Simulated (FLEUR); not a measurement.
# NbH2: 7 runs along one coordinate

System: NbH2 (Fm-3m, 3 atoms in the cell).
Method: Kohn-Sham DFT of a periodic cell, PBE, all-electron, no spin polarisation (FLEUR MaX-R8.1 (later development tree)).

The 7 runs differ only in the geometry, by an even scaling of the cell at fixed fractional positions. The structure derives from an entry of the Crystallography Open Database.

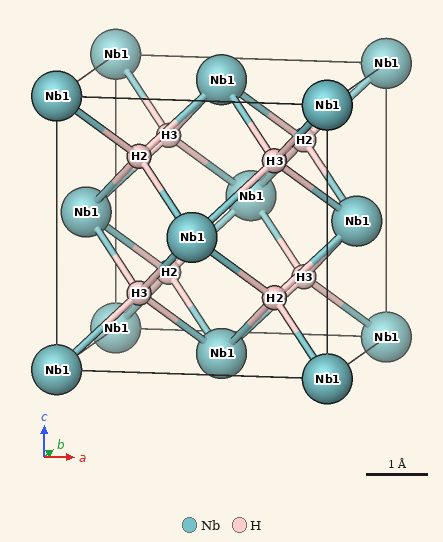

Figure 1. The structure of run 4 (ball-and-stick view of the cell 4 times as large as that of the calculation, set on its symmetry axes, seen slightly off an axis; atoms are numbered from 1 in the order of the input).

**Input of run 4**
```
<?xml version="1.0" encoding="UTF-8" standalone="no"?>
<fleurInput fleurInputVersion="0.39">
   <comment>
      NbH2                                                                                                
   </comment>
   <calculationSetup>
      <cutoffs Kmax="4.46" Gmax="18.7" GmaxXC="18.7" numbands="0"/>
      <scfLoop itmax="60" minDistance="0.00001" maxIterBroyd="15" imix="Anderson" alpha="0.05" precondParam="0.0" spinf="2.0" sdNocoIR="T"/>
      <coreElectrons ctail="T" frcor="F" kcrel="0" coretail_lmax="0"/>
      <xcFunctional name="pbe" relativisticCorrections="F"/>
      <magnetism jspins="1"/>
      <soc l_soc="F" theta="0.0" phi="0.0" spav="F"/>
      <expertModes spex="0" secvar="F"/>
      <geometryOptimization l_f="T" forcealpha="1.0" forcemix="BFGS" epsdisp="0.0005" epsforce="0.0002"/>
      <ldaU l_linMix="F" mixParam="0.05" spinf="1.0"/>
   </calculationSetup>
   <cell>
      <bzIntegration valenceElectrons="15.0" mode="hist" fermiSmearingEnergy="0.00183747">
         <kPointListSelection listName="default-1"/>
         <!-- k-points included here -->
         <xi:include xmlns:xi="http://www.w3.org/2001/XInclude" href="kpts.xml"> </xi:include>
      </bzIntegration>
      <!-- symmetry operations included here -->
      <xi:include xmlns:xi="http://www.w3.org/2001/XInclude" href="sym.xml"> </xi:include>
      <bulkLattice scale="1.0">
         <bravaisMatrix>
            <row-1>    0.0000000000000000     4.3114101532748998     4.3114101532748998</row-1>
            <row-2>    4.3114101532748998     0.0000000000000000     4.3114101532748998</row-2>
            <row-3>    4.3114101532748998     4.3114101532748998     0.0000000000000000</row-3>
         </bravaisMatrix>
      </bulkLattice>
   </cell>
   <atomSpecies>
      <species name="Niobium (Nb)" element="Nb" atomicNumber="41">
         <mtSphere radius="2.24" gridPoints="763" logIncrement="0.017"/>
         <atomicCutoffs lmax="9" lnonsphr="7"/>
         <electronConfig flipSpins="F">
            <coreConfig>(1s1/2) (2s1/2) (2p1/2) (2p3/2) (3s1/2) (3p1/2) (3p3/2) (3d3/2) (3d5/2)</coreConfig>
            <valenceConfig>(4s1/2) (4p1/2) (4p3/2) (5s1/2) (4d3/2) (4d5/2)</valenceConfig>
            <stateOccupation state="(5s1/2)" spinUp="0.500000" spinDown="0.500000"/>
            <stateOccupation state="(4d3/2)" spinUp="0.800000" spinDown="0.800000"/>
            <stateOccupation state="(4d5/2)" spinUp="1.200000" spinDown="1.200000"/>
         </electronConfig>
         <energyParameters s="5" p="5" d="4" f="4"/>
         <lo type="SCLO" l="0" n="4" eDeriv="0"/>
         <lo type="SCLO" l="1" n="4" eDeriv="0"/>
         <lo type="SCLO" l="1" n="4" eDeriv="1"/>
         <lo type="SCLO" l="2" n="4" eDeriv="2"/>
         <lo type="SCLO" l="3" n="4" eDeriv="2"/>
      </species>
      <species name="Hydrogen (H)" element="H" atomicNumber="1">
         <mtSphere radius="1.12" gridPoints="381" logIncrement="0.022"/>
         <atomicCutoffs lmax="8" lnonsphr="6"/>
         <electronConfig flipSpins="F">
            <coreConfig></coreConfig>
            <valenceConfig>(1s1/2)</valenceConfig>
            <stateOccupation state="(1s1/2)" spinUp="0.500000" spinDown="0.500000"/>
         </electronConfig>
         <energyParameters s="1" p="2" d="3" f="4"/>
         <lo type="SCLO" l="0" n="1" eDeriv="2"/>
         <lo type="SCLO" l="1" n="2" eDeriv="2"/>
      </species>
   </atomSpecies>
   <atomGroups>
      <atomGroup species="Niobium (Nb)">
         <relPos label="                   1">.0000000000 .0000000000 .0000000000</relPos>
         <force calculate="T" relaxXYZ="TTT"/>
      </atomGroup>
      <atomGroup species="Hydrogen (H)">
         <relPos label="                   2">-1.000/4.000 -1.000/4.000 -1.000/4.000</relPos>
         <relPos label="                   3">1.000/4.000 1.000/4.000 1.000/4.000</relPos>
         <force calculate="T" relaxXYZ="TTT"/>
      </atomGroup>
   </atomGroups>
   <output dos="F" band="F" slice="F">
      <checks vchk="F" cdinf="F"/>
      <bandDOS minEnergy="-.5*Htr" maxEnergy="0.5*Htr" sigma="0.015" storeEVData="T"/>
      <vacuumDOS vacdos="F" integ="F" star="F" nstars="0" locx1="0.0" locy1="0.0" locx2="0.0" locy2="0.0" nstm="0" tworkf="0.0"/>
      <unfoldingBand unfoldBand="F" supercellX="1" supercellY="1" supercellZ="1"/>
      <plotting iplot="0" polar="F">
         <plot TwoD="T" vec1="  1.0  0.0  0.0" vec2="  0.0  1.0  0.0" vec3="  0.0  0.0  1.0" zero="  0.0  0.0  0.0" file="plot"/>
      </plotting>
      <chargeDensitySlicing numkpt="0" minEigenval="0.0" maxEigenval="0.0" nnne="0" pallst="F"/>
      <specialOutput eonly="F"/>
      <moessbauerParams electricFieldGradient="T" isomerShift="T" coreHyperfine="T" valenceHyperfine="T"/>
      <magneticCircularDichroism mcd="F" energyLo="-10.0" energyUp="0.0"/>
   </output>
  <!-- We include the file relax.xml here to enable relaxations (see documentation) -->
  <xi:include xmlns:xi="http://www.w3.org/2001/XInclude" href="relax.xml"> <xi:fallback/> </xi:include>
</fleurInput>
```

Command:
```bash
inpgen -f crystal.txt -profile fastHighL; fleur_MPI
```

Run 3 has the same physical settings and fractional positions; its lattice vectors (Å) are:
```
   0.000000    2.266187    2.266187
   2.266187    0.000000    2.266187
   2.266187    2.266187    0.000000
```

**Results, with one run withheld**

```tsv
run	volume per atom (Å³)	free energy per atom, from the lowest run given (meV)
1	7.442	16.17
2	7.600	6.61
3	7.759	?
4	7.917	0.00
5	8.076	2.11
6	8.234	7.44
7	8.392	15.58
```

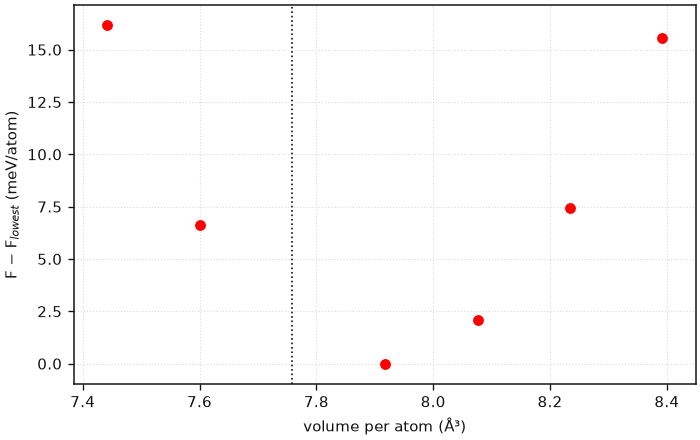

Figure 2. Free energy per atom of the runs given; the dotted line marks run 3.

Estimate the energy of run 3 from the others.

A cubic polynomial in V^(−2/3) (the Birch–Murnaghan form), fitted to the 6 runs given, misses them by at most 0.02 meV per atom. With x = V^(−2/3) − 0.25143 Å⁻², it reads F = 0.036234 − 230.23 x + 1.561e+05 x² + 33766 x³ (meV per atom). At run 3 it gives 1.34 meV per atom, and the run itself gives 1.36. The fit has its minimum at 7.897 Å³ per atom, where V d²F/dV² gives 179 GPa: the bulk modulus at this level, since symmetry fixes the shape and the positions.

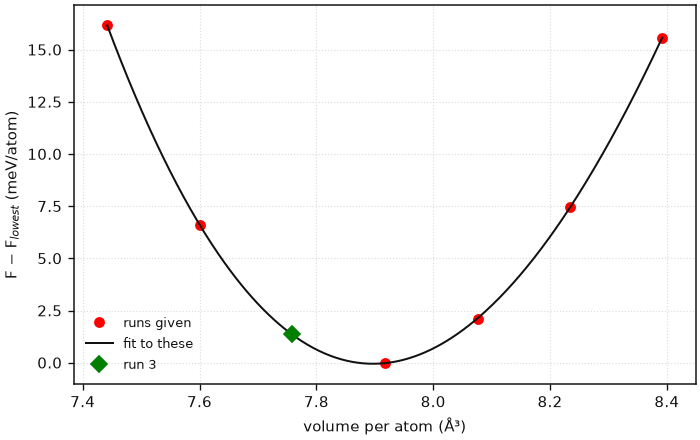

Figure 3. The fit and the withheld run.

**End of the output (run 3)**
```
[...]

 Iteration:     6   Distance:       0.36302759 me/bohr^3
Nuclear radius smaller than smallest radial mesh point for atom type 2 -- skipping its core isomer shift
Nuclear radius smaller than smallest radial mesh point for atom type 2 -- skipping its isomer shift

 Iteration:     7   Distance:       0.22646549 me/bohr^3
Nuclear radius smaller than smallest radial mesh point for atom type 2 -- skipping its core isomer shift
Nuclear radius smaller than smallest radial mesh point for atom type 2 -- skipping its isomer shift

 Iteration:     8   Distance:       0.01928651 me/bohr^3
Nuclear radius smaller than smallest radial mesh point for atom type 2 -- skipping its core isomer shift
Nuclear radius smaller than smallest radial mesh point for atom type 2 -- skipping its isomer shift

 Iteration:     9   Distance:       0.02471916 me/bohr^3
Nuclear radius smaller than smallest radial mesh point for atom type 2 -- skipping its core isomer shift
Nuclear radius smaller than smallest radial mesh point for atom type 2 -- skipping its isomer shift

 Iteration:    10   Distance:       0.00110609 me/bohr^3
Nuclear radius smaller than smallest radial mesh point for atom type 2 -- skipping its core isomer shift
Nuclear radius smaller than smallest radial mesh point for atom type 2 -- skipping its isomer shift

 Iteration:    11   Distance:       0.00126275 me/bohr^3
Nuclear radius smaller than smallest radial mesh point for atom type 2 -- skipping its core isomer shift
Nuclear radius smaller than smallest radial mesh point for atom type 2 -- skipping its isomer shift

 Iteration:    12   Distance:       0.00022392 me/bohr^3
Nuclear radius smaller than smallest radial mesh point for atom type 2 -- skipping its core isomer shift
Nuclear radius smaller than smallest radial mesh point for atom type 2 -- skipping its isomer shift

 Iteration:    13   Distance:       0.00000836 me/bohr^3

 ********************************************************************
 Run finished successfully
 Stop message:
   all done
 ********************************************************************
```

Wall-clock times with 3 atoms in the input: PBE equation of state (6 runs), 14 to 19 s each; PBE single point, 27 s. They ran on one thread of Intel Xeon 6975P-C (Granite Rapids). The times give a sense of scale, and aren't a controlled comparison. The hosts were shared, so the times are rough.
